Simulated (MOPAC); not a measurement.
# C5H12O (tert-butyl methyl ether) at PM6-D3H4

Aim: the adiabatic ionisation energy of C5H12O (tert-butyl methyl ether) at PM6-D3H4, from 2 runs. 

The calculation is run with MOPAC 23.2.5.

5 further runs of the same task are left out: 5 set aside as unsound or not needed.

**Experimental background.**

From CRC Handbook of Chemistry and Physics, for the gas at 298.15 K: heat of formation -67.8 kcal/mol.

The results are compared with them further down.

**1. The molecule**

C5H12O: 18 atoms, total charge 0, spin state singlet. SMILES: `COC(C)(C)C`. All atoms were displaced at random from a relaxed shape. The run starts from this shape.

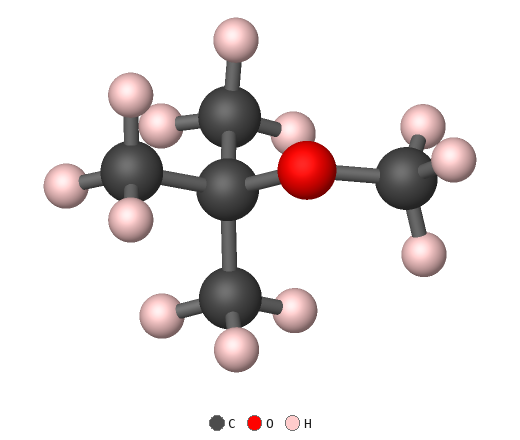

Viewed from a chosen angle; carbon dark grey, oxygen red, hydrogen pink.

**2. A geometry optimisation at PM6-D3H4**

Input file input.mop:

```
PM6-D3H4 BONDS CHARGE=0 GRADIENTS SINGLET GNORM=0.02 EF DISP CYCLES=300 AUX(PRECISION=9) THREADS=1
C5H12O

C 1.117462 1 -0.952917 1 1.540331 1
O 0.922406 1 0.258483 1 0.862050 1
C -0.071160 1 0.276790 1 -0.188197 1
C 0.259173 1 -0.684283 1 -1.314300 1
C 0.006503 1 1.714983 1 -0.714743 1
C -1.456883 1 0.018751 1 0.371803 1
H 1.903535 1 -0.769119 1 2.263638 1
H 1.433532 1 -1.763101 1 0.878958 1
H 0.225421 1 -1.266964 1 2.076097 1
H 1.288933 1 -0.564348 1 -1.632454 1
H 0.096954 1 -1.727502 1 -0.995237 1
H -0.414370 1 -0.505199 1 -2.155809 1
H 1.002446 1 1.906681 1 -1.093904 1
H -0.728330 1 1.843653 1 -1.515746 1
H -0.169475 1 2.420590 1 0.082916 1
H -2.215046 1 0.236730 1 -0.381802 1
H -1.655774 1 0.635794 1 1.239464 1
H -1.567743 1 -1.038266 1 0.665572 1
```

Launch:

```bash
$ mopac input.mop
```

input.out:

```text
MOPAC v23.2.5
PM6-D3H4 CALCULATION RESULTS
[...]
 *  GNORM      - EXIT WHEN GRADIENT NORM DROPS BELOW 0.020
[...]
           Empirical Formula: C5 H12 O  =    18 atoms
      MOLECULAR POINT GROUP   :   C1
[...]
 CYCLE:     1 TIME:   0.012 TIME LEFT:  2.00D  GRAD.:    78.139 HEAT: -45.91744
[...]
 CYCLE:    85 TIME:   0.004 TIME LEFT:  2.00D  GRAD.:     0.019 HEAT: -50.91891
[...]
     SCF FIELD WAS ACHIEVED
[...]
                              SUM =        -50.91891 KCAL/MOL = FINAL HEAT OF FORMATION
          TOTAL ENERGY            =      -1067.80375 EV
          ELECTRONIC ENERGY       =      -4808.29860 EV
          CORE-CORE REPULSION     =       3740.49485 EV
          COSMO AREA              =        140.47 SQUARE ANGSTROMS
          COSMO VOLUME            =        137.36 CUBIC ANGSTROMS
          GRADIENT NORM           =          0.01899          =       0.00448 PER ATOM
          IONIZATION POTENTIAL    =          9.667787 EV
          HOMO LUMO ENERGIES (EV) =         -9.668  2.424
          NO. OF FILLED LEVELS    =         19
          MOLECULAR WEIGHT        =         88.1492         POINT GROUP:  Cs
[...]
                             CARTESIAN COORDINATES
   1    C        1.129584000    -0.951289833     1.557666977
   2    O        0.913411620     0.262704138     0.822734817
   3    C       -0.102954239     0.275324552    -0.217858999
   4    C        0.253779346    -0.722128322    -1.328716711
   5    C        0.025819373     1.731105485    -0.697024754
   6    C       -1.488699821    -0.005249770     0.380183943
   7    H        1.945614543    -0.637995206     2.247642734
   8    H        1.463511695    -1.754952778     0.872353071
   9    H        0.211229645    -1.225759281     2.113062208
  10    H        1.335753571    -0.624481680    -1.572512473
  11    H        0.048194735    -1.765122800    -1.010625664
  12    H       -0.344706418    -0.503236272    -2.238572610
  13    H        1.064232870     1.908874871    -1.057467997
[...]
              NET ATOMIC CHARGES AND DIPOLE CONTRIBUTIONS
  ATOM NO.   TYPE          CHARGE      No. of ELECS.   s-Pop       p-Pop
    1          C          -0.172972        4.1730     1.10370     3.06927
    2          O          -0.501674        6.5017     1.85655     4.64513
    3          C           0.473113        3.5269     1.07889     2.44800
    4          C          -0.580291        4.5803     1.10770     3.47259
    5          C          -0.543635        4.5436     1.10404     3.43959
    6          C          -0.580253        4.5803     1.10772     3.47254
    7          H           0.149933        0.8501     0.85007
    8          H           0.122777        0.8772     0.87722
    9          H           0.122809        0.8772     0.87719
   10          H           0.174963        0.8250     0.82504
   11          H           0.161561        0.8384     0.83844
   12          H           0.165552        0.8344     0.83445
[...]
 DIPOLE           X         Y         Z       TOTAL
 POINT-CHG.    -0.921    -1.250    -0.408     1.605
 HYBRID        -0.053     0.005    -0.057     0.078
 SUM           -0.974    -1.245    -0.464     1.648
[...]
 * JOB ENDED NORMALLY *
[...]
```

It took 0.4 s on 1 thread of Arm Neoverse N1, shared host.

Steps, from the record of the run:

```tsv
step	energy from the first frame kept (eV)	largest force (eV/Å)
0	0.0000	1.2858
4	-0.1831	0.4721
8	-0.2017	0.3173
12	-0.2113	0.1854
16	-0.2140	0.0360
20	-0.2150	0.0301
24	-0.2159	0.0225
28	-0.2163	0.0150
32	-0.2165	0.0188
36	-0.2167	0.0120
40	-0.2168	0.0115
44	-0.2168	0.0056
48	-0.2168	0.0028
52	-0.2169	0.0081
56	-0.2169	0.0064
60	-0.2169	0.0046
64	-0.2169	0.0029
68	-0.2169	0.0021
72	-0.2169	0.0013
76	-0.2169	0.0023
80	-0.2169	0.0010
84	-0.2169	0.0004
```

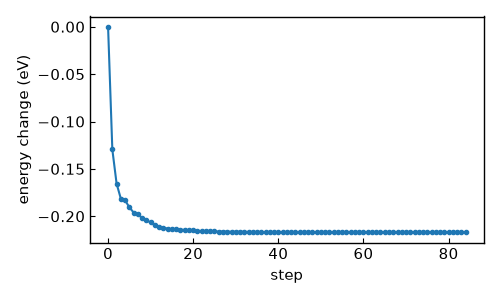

Energy along the run.

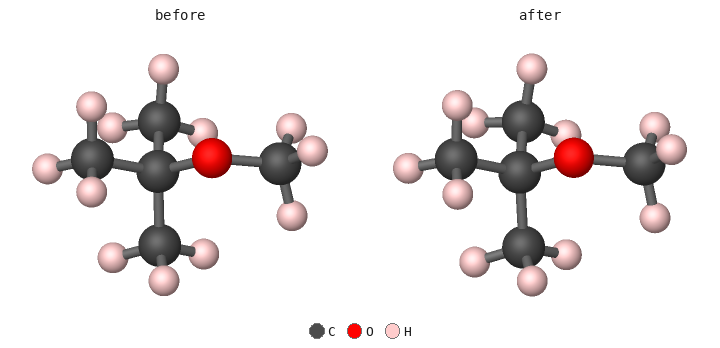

Before and after, at one scale.

After the run. Some bond lengths: C1–O2 1.435 Å, O2–C3 1.455 Å, C3–C4 1.535 Å, C3–C5 1.538 Å, C3–C6 1.535 Å, C1–H7 1.114 Å, C1–H8 1.108 Å, C1–H9 1.108 Å, C4–H10 1.113 Å, C4–H11 1.110 Å, C4–H12 1.111 Å, C5–H13 1.113 Å, C5–H14 1.108 Å, C5–H15 1.114 Å, C6–H16 1.111 Å, C6–H17 1.113 Å. Some angles: C1–O2–C3 118.6°, O2–C3–C4 110.5°, O2–C3–C5 99.9°, O2–C3–C6 110.5°, C4–C3–C5 111.7°, C4–C3–C6 111.9°, C5–C3–C6 111.7°, O2–C1–H7 100.9°, O2–C1–H8 110.0°, O2–C1–H9 110.0°.

**3. The doublet cation: a geometry optimisation at PM6-D3H4**

Input file calc.mop:

```
PM6-D3H4 DISP UHF CHARGE=1 CYCLES=300 DOUBLET GNORM=0.05 AUX(PRECISION=6) T=10M THREADS=1
C5H12O

C      1.129584 1    -0.951290 1     1.557667 1
O      0.913412 1     0.262704 1     0.822735 1
C     -0.102954 1     0.275325 1    -0.217859 1
C      0.253779 1    -0.722128 1    -1.328717 1
C      0.025819 1     1.731105 1    -0.697025 1
C     -1.488700 1    -0.005250 1     0.380184 1
H      1.945615 1    -0.637995 1     2.247643 1
H      1.463512 1    -1.754953 1     0.872353 1
H      0.211230 1    -1.225759 1     2.113062 1
H      1.335754 1    -0.624482 1    -1.572512 1
H      0.048195 1    -1.765123 1    -1.010626 1
H     -0.344706 1    -0.503236 1    -2.238573 1
H      1.064233 1     1.908875 1    -1.057468 1
H     -0.695341 1     1.938020 1    -1.512087 1
H     -0.164596 1     2.417467 1     0.158928 1
H     -2.278309 1     0.287733 1    -0.344074 1
H     -1.610790 1     0.590567 1     1.312756 1
H     -1.609193 1    -1.081700 1     0.621153 1
```

Launch:

```bash
$ mopac calc.mop
```

calc.out, cut to the lines that bear on the results:

```text
MOPAC v23.2.5
PM6-D3H4 CALCULATION RESULTS
[...]
 *  GNORM      - EXIT WHEN GRADIENT NORM DROPS BELOW 0.050
[...]
           Empirical Formula: C5 H12 O  =    18 atoms
      MOLECULAR POINT GROUP   :   Cs
[...]
 CYCLE:     1 TIME:   0.020 TIME LEFT: 10.00M  GRAD.:    72.676 HEAT:  157.3133
[...]
 CYCLE:   133 TIME:   0.008 TIME LEFT:  9.98M  GRAD.:     0.082 HEAT:  151.2458
[...]
     SCF FIELD WAS ACHIEVED
[...]
                              SUM =        151.24583 KCAL/MOL = FINAL HEAT OF FORMATION
          TOTAL ENERGY            =      -1059.01808 EV
          ELECTRONIC ENERGY       =      -4778.33507 EV
          CORE-CORE REPULSION     =       3719.31699 EV
          COSMO AREA              =        142.31 SQUARE ANGSTROMS
          COSMO VOLUME            =        138.52 CUBIC ANGSTROMS
          GRADIENT NORM           =          0.08194          =       0.01931 PER ATOM
          IONIZATION POTENTIAL    =         16.886753 EV
          ALPHA SOMO LUMO (EV)    =        -16.957 -4.865
          BETA  SOMO LUMO (EV)    =        -16.887 -7.688
          NO. OF ALPHA ELECTRONS  =         19
          NO. OF BETA  ELECTRONS  =         18
          MOLECULAR WEIGHT        =         88.1492         POINT GROUP:  C1
[...]
                             CARTESIAN COORDINATES
[...]
              NET ATOMIC CHARGES AND DIPOLE CONTRIBUTIONS
  ATOM NO.   TYPE          CHARGE      No. of ELECS.   s-Pop       p-Pop
    1          C          -0.334744        4.3347     1.13884     3.19590
    2          O           0.086321        5.9137     1.89447     4.01921
    3          C           0.388389        3.6116     1.12646     2.48515
    4          C          -0.573578        4.5736     1.10973     3.46385
    5          C          -0.574911        4.5749     1.10934     3.46557
    6          C          -0.599155        4.5992     1.10608     3.49307
    7          H           0.253866        0.7461     0.74613
    8          H           0.250290        0.7497     0.74971
    9          H           0.208851        0.7911     0.79115
   10          H           0.205960        0.7940     0.79404
   11          H           0.200041        0.8000     0.79996
   12          H           0.225907        0.7741     0.77409
[...]
                    (S**2)  =    0.774204
[...]
 * JOB ENDED NORMALLY *
[...]
```

Wall time 1.3 s (1 thread of Arm Neoverse N1, shared host).

The path in brief:

```tsv
step	energy from the first frame kept (eV)	largest force (eV/Å)
0	0.0000	2.1441
6	-0.1585	0.3331
12	-0.1635	0.1268
18	-0.1654	0.0263
24	-0.1655	0.0059
30	-0.1656	0.0028
36	-0.1656	0.0019
42	-0.1655	0.0379
48	-0.1734	0.2091
54	-0.1984	0.0927
60	-0.2320	0.1334
66	-0.2482	0.0740
72	-0.2597	0.0475
78	-0.2619	0.0120
84	-0.2623	0.0514
90	-0.2626	0.0113
96	-0.2628	0.0045
102	-0.2628	0.0027
108	-0.2629	0.0082
114	-0.2629	0.0066
120	-0.2631	0.0057
126	-0.2631	0.0034
132	-0.2631	0.0016
```

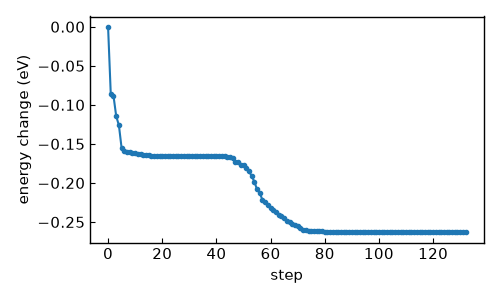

Energy along the run.

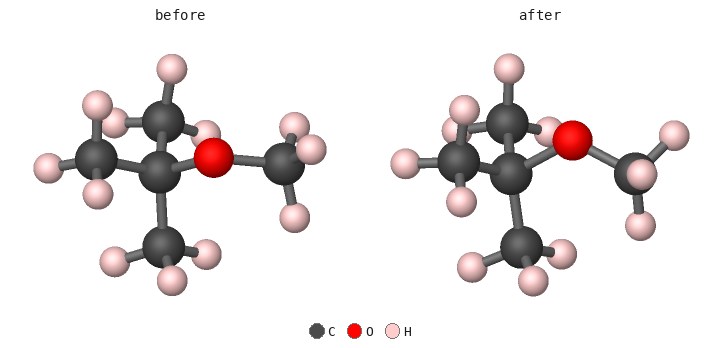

Before and after, at one scale.

After the run. Some bond lengths: C1–O2 1.396 Å, O2–C3 1.544 Å, C3–C4 1.520 Å, C3–C5 1.519 Å, C3–C6 1.501 Å, C1–H7 1.139 Å, C1–H8 1.137 Å, C1–H9 1.111 Å, C4–H10 1.119 Å, C4–H11 1.116 Å, C4–H12 1.125 Å, C5–H13 1.120 Å, C5–H14 1.124 Å, C5–H15 1.117 Å, C6–H16 1.129 Å, C6–H17 1.117 Å. Some angles: C1–O2–C3 123.1°, O2–C3–C4 97.0°, O2–C3–C5 97.0°, O2–C3–C6 114.5°, C4–C3–C5 115.0°, C4–C3–C6 115.3°, C5–C3–C6 115.1°, O2–C1–H7 103.4°, O2–C1–H8 103.6°, O2–C1–H9 116.8°.

**4. Results**

Level: PM6-D3H4.

| quantity | value |
| --- | --- |
| run 1, PM6-D3H4: total energy at the end | -39.24106 Eh |
| run 1, PM6-D3H4: dipole moment | 1.65 D |
| run 1, PM6-D3H4: HOMO energy | -9.67 eV |
| run 1, PM6-D3H4: LUMO energy | 2.42 eV |
| run 1, PM6-D3H4: HOMO–LUMO gap | 12.09 eV |
| run 1, PM6-D3H4: dispersion energy | -9.37 kJ/mol |
| run 1, PM6-D3H4: heat of formation | -50.9 kcal/mol |
| doublet cation: total energy at the end | -38.91820 Eh |
| doublet cation: HOMO energy (over α and β) | -16.89 eV |
| doublet cation: LUMO energy (over α and β) | -7.69 eV |
| doublet cation: dispersion energy | -9.79 kJ/mol |
| doublet cation: heat of formation | 151.2 kcal/mol |
| doublet cation: ⟨S²⟩ | 0.774 |
| adiabatic ionisation energy (to the doublet cation, no zero-point term) | 8.767 eV |

The adiabatic ionisation energy (to the doublet cation, no zero-point term) is 8.77 eV (202 kcal/mol). The optimisation (run 1, PM6-D3H4) took 84 steps and changed the energy by -0.217 eV. The measured heat of formation at 298 K is -67.8 kcal/mol (CRC Handbook of Chemistry and Physics); the method is off by +16.9 kcal/mol. The optimisation (doublet cation) took 132 steps and changed the energy by -0.263 eV.
